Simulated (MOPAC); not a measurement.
# MNDO run of C2H2O (oxirene)

What is the adiabatic ionisation energy of C2H2O (oxirene) at MNDO? 

Program for the calculation: MOPAC 23.2.5.

10 further runs of the same task are left out: 10 set aside as unsound or not needed.

**What was measured.**

From Active Thermochemical Tables, for the gas at 298.15 K: heat of formation 65.9 kcal/mol.

The results are compared with them further down.

## (1) The structure to begin with

C2H2O has 5 atoms, charge 0, and is taken as a singlet. As SMILES, `C1=CO1`. All atoms were displaced at random from a relaxed shape. The run starts from this shape.

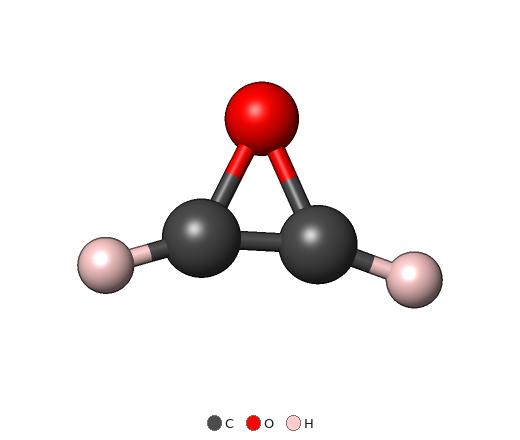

Viewed from a chosen angle; carbon dark grey, oxygen red, hydrogen pink.

## (2) A structure relaxation at MNDO

File mol.mop:

```
DISP GNORM=0.02 PRECISE BONDS CYCLES=300 SINGLET MNDO AUX(PRECISION=9) THREADS=1
C2H2O charge 0
C1=CO1
C     -0.539321 +1    -0.168924 +1    -0.274257 +1
C      0.467077 +1     0.405552 +1     0.178748 +1
O      0.397060 +1    -1.042476 +1     0.443055 +1
H     -1.470446 +1    -0.377484 +1    -0.793695 +1
H      1.173664 +1     1.183556 +1     0.422205 +1
```

On the command line:

```console
mopac mol.mop
```

mol.out:

```text
MOPAC v23.2.5
MNDO CALCULATION RESULTS

 *  MNDO       - The MNDO Hamiltonian to be used
 *  SINGLET    - SPIN STATE DEFINED AS A SINGLET
 *  PRECISE    - TIGHTER CRITERIA TO BE USED
 *  THREADS=1  - MULTI-THREADING NOT USED
 *  CYCLES=    - DO A MAXIMUM OF 300 STEPS
 *  GNORM      - EXIT WHEN GRADIENT NORM DROPS BELOW 0.020
 *  AUX        - OUTPUT AUXILIARY INFORMATION
 *  DISP       - PRINT DISPERSION AND HYDROGEN BOND ENERGIES
 *  BONDS      - FINAL BOND-ORDER MATRIX TO BE PRINTED
DISP GNORM=0.02 PRECISE BONDS CYCLES=300 SINGLET MNDO AUX(PRECISION=9) THREADS=1
 C2H2O charge 0
 C1=CO1
   ATOM   CHEMICAL          X               Y               Z
  NUMBER   SYMBOL      (ANGSTROMS)     (ANGSTROMS)     (ANGSTROMS)

     1       C         -0.53932100  *  -0.16892400  *  -0.27425700  *
     2       C          0.46707700  *   0.40555200  *   0.17874800  *
     3       O          0.39706000  *  -1.04247600  *   0.44305500  *
     4       H         -1.47044600  *  -0.37748400  *  -0.79369500  *
     5       H          1.17366400  *   1.18355600  *   0.42220500  *

          CARTESIAN COORDINATES

    NO.       ATOM           X           Y           Z

     1         C         -0.5393     -0.1689     -0.2743
     2         C          0.4671      0.4056      0.1787
     3         O          0.3971     -1.0425      0.4431
     4         H         -1.4704     -0.3775     -0.7937
     5         H          1.1737      1.1836      0.4222

           Empirical Formula: C2 H2 O  =     5 atoms

      MOLECULAR POINT GROUP   :   Cs

 SINGLET STATE CALCULATION

      RHF CALCULATION, NO. OF DOUBLY OCCUPIED LEVELS = 8

          Geometry optimization using EF

          DIAGONAL MATRIX USED AS START HESSIAN

 CYCLE:     1 TIME:   0.000 TIME LEFT:  2.00D  GRAD.:   195.520 HEAT:  61.28018
 CYCLE:     2 TIME:   0.008 TIME LEFT:  2.00D  GRAD.:    85.996 HEAT:  57.10343
 CYCLE:     3 TIME:   0.000 TIME LEFT:  2.00D  GRAD.:    76.997 HEAT:  56.74226
 CYCLE:     4 TIME:   0.000 TIME LEFT:  2.00D  GRAD.:    12.292 HEAT:  55.78642
 CYCLE:     5 TIME:   0.000 TIME LEFT:  2.00D  GRAD.:    13.106 HEAT:  55.66694
 CYCLE:     6 TIME:   0.000 TIME LEFT:  2.00D  GRAD.:     9.905 HEAT:  55.55097
 CYCLE:     7 TIME:   0.008 TIME LEFT:  2.00D  GRAD.:     4.392 HEAT:  55.50065
 CYCLE:     8 TIME:   0.000 TIME LEFT:  2.00D  GRAD.:     2.607 HEAT:  55.48870
 CYCLE:     9 TIME:   0.000 TIME LEFT:  2.00D  GRAD.:     1.062 HEAT:  55.48047
 CYCLE:    10 TIME:   0.000 TIME LEFT:  2.00D  GRAD.:     0.381 HEAT:  55.47794
 CYCLE:    11 TIME:   0.000 TIME LEFT:  2.00D  GRAD.:     0.123 HEAT:  55.47772
 CYCLE:    12 TIME:   0.000 TIME LEFT:  2.00D  GRAD.:     0.042 HEAT:  55.47770
 CYCLE:    13 TIME:   0.000 TIME LEFT:  2.00D  GRAD.:     0.022 HEAT:  55.47770
 CYCLE:    14 TIME:   0.008 TIME LEFT:  2.00D  GRAD.:     0.009 HEAT:  55.47770

     GRADIENT =  0.00892 IS LESS THAN CUTOFF =  0.02000

 -------------------------------------------------------------------------------
 DISP GNORM=0.02 PRECISE BONDS CYCLES=300 SINGLET MNDO AUX(PRECISION=9) THREADS=1
 C2H2O charge 0
 C1=CO1

     GEOMETRY OPTIMISED USING EIGENVECTOR FOLLOWING (EF).
     SCF FIELD WAS ACHIEVED

                              MNDO CALCULATION

          FINAL HEAT OF FORMATION =         55.47770 KCAL/MOL =     232.11870 KJ/MOL

          TOTAL ENERGY            =     -13887.03766 KCAL/MOL = ELECTRONIC ENERGY + CORE-CORE REPULSION
          ENERGY OF ATOMS         =      13942.51536 KCAL/MOL
                              SUM =         55.47770 KCAL/MOL
          DISPERSION ENERGY       =          0.00000 KCAL/MOL
                              SUM =         55.47770 KCAL/MOL = FINAL HEAT OF FORMATION

          TOTAL ENERGY            =       -602.19895 EV
          ELECTRONIC ENERGY       =      -1344.92430 EV
          CORE-CORE REPULSION     =        742.72535 EV
          COSMO AREA              =         74.75 SQUARE ANGSTROMS
          COSMO VOLUME            =         57.35 CUBIC ANGSTROMS

          GRADIENT NORM           =          0.00892          =       0.00399 PER ATOM
          IONIZATION POTENTIAL    =          9.107249 EV
          HOMO LUMO ENERGIES (EV) =         -9.107  0.499
          NO. OF FILLED LEVELS    =          8
          MOLECULAR WEIGHT        =         42.0372         POINT GROUP:  C2v

          MOLECULAR DIMENSIONS (Angstroms)

            Atom       Atom       Distance
            H     5    H     4     3.35708
            H     4    O     3     1.56300
            C     1    C     2     0.00001

          SCF CALCULATIONS        =         17

          WALL-CLOCK TIME         =      0.031 SECONDS
          COMPUTATION TIME        =      0.028 SECONDS

   ATOM   CHEMICAL          X               Y               Z
  NUMBER   SYMBOL      (ANGSTROMS)     (ANGSTROMS)     (ANGSTROMS)

     1       C         -0.56285554  *  -0.19721128  *  -0.29015240  *
     2       C          0.49157857  *   0.41317790  *   0.19225498  *
     3       O          0.38673479  *  -1.00006070  *   0.42986039  *
     4       H         -1.48018257  *  -0.42764997  *  -0.77327162  *
     5       H          1.22120021  *   1.13605492  *   0.46259683  *

                             CARTESIAN COORDINATES

   1    C       -0.562855542    -0.197211281    -0.290152404
   2    C        0.491578572     0.413177896     0.192254985
   3    O        0.386734786    -1.000060703     0.429860392
   4    H       -1.480182575    -0.427649968    -0.773271616
   5    H        1.221200215     1.136054917     0.462596828

           Empirical Formula: C2 H2 O  =     5 atoms

      MOLECULAR POINT GROUP   :   C2v

                  EIGENVALUES
 -44.93942 -27.96805 -22.76030 -17.43109 -14.39512 -14.29024 -13.40573  -9.10725
   0.49876   3.22552   3.70316   3.82789   4.94641   5.47778

              NET ATOMIC CHARGES AND DIPOLE CONTRIBUTIONS

  ATOM NO.   TYPE          CHARGE      No. of ELECS.   s-Pop       p-Pop
    1          C          -0.013879        4.0139     1.23989     2.77399
    2          C          -0.013875        4.0139     1.23989     2.77399
    3          O          -0.303912        6.3039     1.90621     4.39770
    4          H           0.165834        0.8342     0.83417
    5          H           0.165832        0.8342     0.83417
 DIPOLE           X         Y         Z       TOTAL
 POINT-CHG.    -0.766     2.010    -0.868     2.319
 HYBRID        -0.038     0.099    -0.043     0.114
 SUM           -0.804     2.109    -0.911     2.434

          ATOMIC ORBITAL ELECTRON POPULATIONS

     Atom    s        px        py        pz
    1  C   1.23989   0.90485   0.91106   0.95808
    2  C   1.23989   0.94599   0.84858   0.97941
    3  O   1.90621   1.44934   1.16973   1.77863
    4  H   0.83417
    5  H   0.83417

          BONDING CONTRIBUTION OF EACH M.O.

  1.2872  0.9721  1.7746  1.9335  0.7987  1.7911  1.8578  1.2013 -2.0000 -1.9979
 -2.0682 -1.9300 -1.8208 -1.7996

            (VALENCIES)   BOND ORDERS

     1  C     (3.881)     2  C 1.980     3  O 0.943     4  H 0.931     5  H 0.027

     2  C     (3.881)     1  C 1.980     3  O 0.943     5  H 0.931     4  H 0.027

     3  O     (1.909)     1  C 0.943     2  C 0.943     4  H 0.011     5  H 0.011

     4  H     (0.972)     1  C 0.931     2  C 0.027     3  O 0.011

     5  H     (0.972)     2  C 0.931     1  C 0.027     3  O 0.011

 *                    *
 * JOB ENDED NORMALLY *
 *                    *

 TOTAL JOB TIME:             0.03 SECONDS

 == MOPAC DONE ==
```

Wall time 0.06 s (1 thread of Arm Neoverse N1, shared host).

Step by step:

```tsv
step	energy from the first frame kept (eV)	largest force (eV/Å)
0	0.0000	5.9326
1	-0.1811	2.5299
2	-0.1968	2.2317
3	-0.2382	0.3267
4	-0.2434	0.3494
5	-0.2484	0.2701
6	-0.2506	0.1381
7	-0.2511	0.0631
8	-0.2515	0.0254
9	-0.2516	0.0096
10	-0.2516	0.0035
11	-0.2516	0.0010
12	-0.2516	0.0006
13	-0.2516	0.0002
```

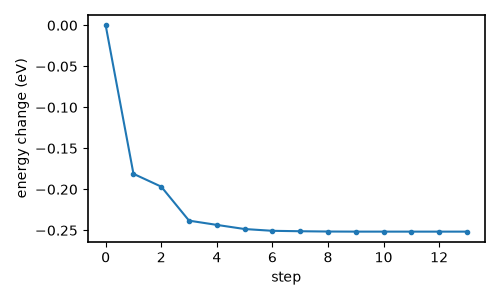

Energy along the run.

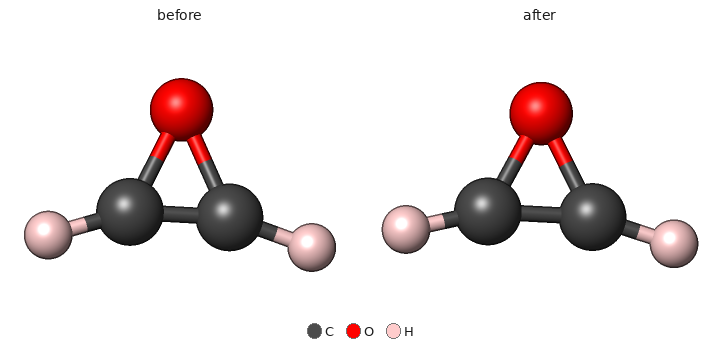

Before and after, at one scale.

After the run. Bond lengths: C1–C2 1.310 Å, C1–O3 1.437 Å, C2–O3 1.437 Å, C1–H4 1.062 Å, C2–H5 1.062 Å. Angles: C1–C2–O3 62.9°, C2–C1–O3 62.9°, C1–O3–C2 54.3°, C1–C2–H5 164.5°, O3–C2–H5 132.6°, C2–C1–H4 164.5°, O3–C1–H4 132.6°.

## (3) The doublet cation: a structure relaxation at MNDO

File mol.mop:

```
mndo charge=1 doublet cycles=300 disp gnorm=0.05 aux(precision=6) t=10m threads=1
C2H2O charge 1

C     -0.562856 +1    -0.197211 +1    -0.290152 +1
C      0.491579 +1     0.413178 +1     0.192255 +1
O      0.386735 +1    -1.000061 +1     0.429860 +1
H     -1.480183 +1    -0.427650 +1    -0.773272 +1
H      1.221200 +1     1.136055 +1     0.462597 +1
```

On the command line:

```console
mopac mol.mop
```

mol.out, cut to the lines that bear on the results:

```text
MOPAC v23.2.5
MNDO CALCULATION RESULTS
[...]
 *  GNORM      - EXIT WHEN GRADIENT NORM DROPS BELOW 0.050
[...]
           Empirical Formula: C2 H2 O  =     5 atoms
      MOLECULAR POINT GROUP   :   C2v
[...]
 CYCLE:     1 TIME:   0.008 TIME LEFT: 10.00M  GRAD.:   141.033 HEAT:  260.1613
[...]
 CYCLE:    14 TIME:   0.000 TIME LEFT: 10.00M  GRAD.:     0.044 HEAT:  254.1759
[...]
     SCF FIELD WAS ACHIEVED
[...]
                              SUM =        254.17591 KCAL/MOL = FINAL HEAT OF FORMATION
          TOTAL ENERGY            =       -593.58258 EV
          ELECTRONIC ENERGY       =      -1339.76984 EV
          CORE-CORE REPULSION     =        746.18727 EV
          COSMO AREA              =         75.01 SQUARE ANGSTROMS
          COSMO VOLUME            =         57.60 CUBIC ANGSTROMS
          GRADIENT NORM           =          0.04400          =       0.01968 PER ATOM
          IONIZATION POTENTIAL    =         17.404124 EV
          ALPHA SOMO LUMO (EV)    =        -17.404 -8.170
          BETA  SOMO LUMO (EV)    =        -20.922 -8.105
          NO. OF ALPHA ELECTRONS  =          8
          NO. OF BETA  ELECTRONS  =          7
          MOLECULAR WEIGHT        =         42.0372         POINT GROUP:  C2v
[...]
                             CARTESIAN COORDINATES
   1    C       -0.582217046    -0.232297841    -0.294200554
   2    C        0.525849823     0.409123684     0.213217038
   3    O        0.370152990    -0.956632459     0.411090377
   4    H       -1.513433556    -0.470126596    -0.784036332
   5    H        1.269047161     1.140621216     0.489756905
           Empirical Formula: C2 H2 O  =     5 atoms
      MOLECULAR POINT GROUP   :   C2v
[...]
              NET ATOMIC CHARGES AND DIPOLE CONTRIBUTIONS
  ATOM NO.   TYPE          CHARGE      No. of ELECS.   s-Pop       p-Pop
    1          C           0.248674        3.7513     1.29838     2.45295
    2          C           0.249153        3.7508     1.29840     2.45244
    3          O          -0.012017        6.0120     1.88986     4.12216
    4          H           0.257089        0.7429     0.74291
    5          H           0.257100        0.7429     0.74290
 DIPOLE           X         Y         Z       TOTAL
 POINT-CHG.    -0.960     2.524    -1.090     2.912
 HYBRID         0.006    -0.014     0.006     0.017
 SUM           -0.955     2.510    -1.084     2.896
[...]
 * JOB ENDED NORMALLY *
[...]
```

Run time: 0.06 s. Hardware: 1 thread of Arm Neoverse N1, shared host.

The path in brief:

```tsv
step	energy from the first frame kept (eV)	largest force (eV/Å)
0	0.0000	3.9137
1	-0.1701	2.9466
2	-0.2158	2.2900
3	-0.2413	0.9624
4	-0.2542	0.2772
5	-0.2560	0.2848
6	-0.2581	0.2876
7	-0.2592	0.0688
8	-0.2594	0.0340
9	-0.2595	0.0280
10	-0.2595	0.0192
11	-0.2596	0.0042
12	-0.2596	0.0019
13	-0.2596	0.0013
```

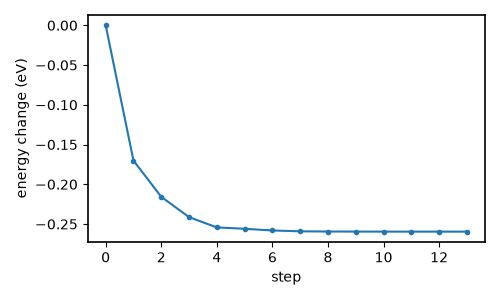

Energy along the run.

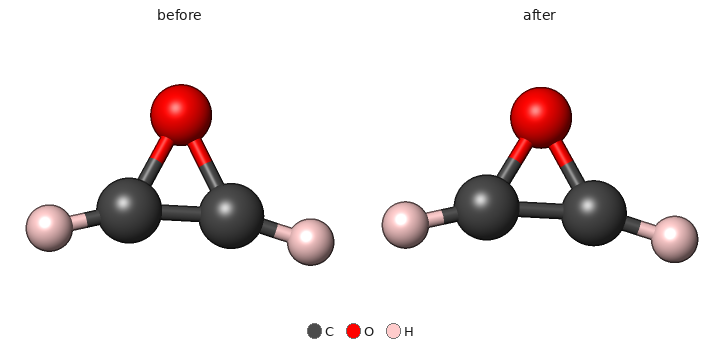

Before and after, at one scale.

After the run. Bond lengths: C1–C2 1.377 Å, C1–O3 1.389 Å, C2–O3 1.389 Å, C1–H4 1.079 Å, C2–H5 1.079 Å. Angles: C1–C2–O3 60.3°, C2–C1–O3 60.3°, C1–O3–C2 59.4°, C1–C2–H5 164.7°, O3–C2–H5 135.0°, C2–C1–H4 164.7°, O3–C1–H4 135.0°.

## (4) Outcome

At MNDO:

```
                                                               quantity           value
                                   run 1, MNDO: total energy at the end    -22.13040 Eh
                                             run 1, MNDO: dipole moment          2.43 D
                                               run 1, MNDO: HOMO energy        -9.11 eV
                                               run 1, MNDO: LUMO energy         0.50 eV
                                             run 1, MNDO: HOMO–LUMO gap         9.61 eV
                                         run 1, MNDO: heat of formation   55.5 kcal/mol
                                doublet cation: total energy at the end    -21.81376 Eh
                             doublet cation: HOMO energy (over α and β)       -17.40 eV
                             doublet cation: LUMO energy (over α and β)        -8.17 eV
                                      doublet cation: heat of formation  254.2 kcal/mol
                                                   doublet cation: ⟨S²⟩           0.751
adiabatic ionisation energy (to the doublet cation, no zero-point term)        8.616 eV
```

In words: The adiabatic ionisation energy (to the doublet cation, no zero-point term) is 8.62 eV (199 kcal/mol). The optimisation (run 1, MNDO) took 13 steps and changed the energy by -0.252 eV. The measured heat of formation at 298 K is 65.9 kcal/mol (Active Thermochemical Tables); the method is off by -10.5 kcal/mol. The optimisation (doublet cation) took 13 steps and changed the energy by -0.260 eV.
